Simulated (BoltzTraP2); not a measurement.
# AgI: S against the chemical potential

AgI in the hexagonal space group P6₃mc; a = 4.590 Å and c = 7.520 Å. Bands from the unnamed code with PBE and spin–orbit coupling, interpolated and summed by BoltzTraP2 with a constant relaxation time.

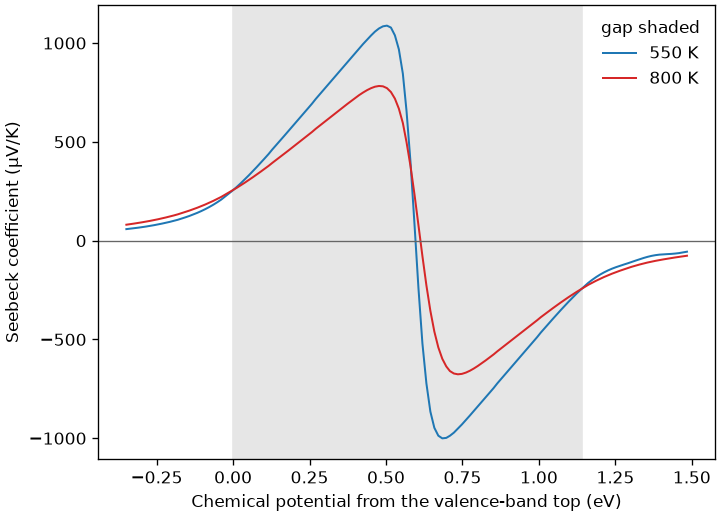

At 550 K S reaches 1088 µV/K on the hole side of the gap and −1001 µV/K on the electron side. It passes through zero at 0.60 eV, where the parts of holes and electrons cancel, close to the middle of the gap. The rule of Goldsmid and Sharp, E_g ≈ 2e|S|T at the largest |S|, gives 1.20 eV; the gap of these bands is 1.14 eV. PBE tends to make gaps too small, and the peaks with them.

Unless a measurement is named, the values are calculated.

Measured cost of this study's runs, whether or not they are used above (PBE, spin-orbit, AgI, 4 atoms), all on 2 threads of AMD EPYC 9R45 (Zen 5), shared host:

| program | run | k-mesh | cutoff | dense mesh | wall time |
| --- | --- | --- | --- | --- | --- |
| unnamed code | SCF | 9×9×4 | 420 eV | – | 21 s |
| unnamed code | SCF, dense-mesh levels and bands, from a saved state | 9×9×4 | 420 eV | 12×12×8 | 82 s |
| BoltzTraP2 | BoltzTraP2 interpolation and integration | – | – | 12×12×8 | 2.1 s |
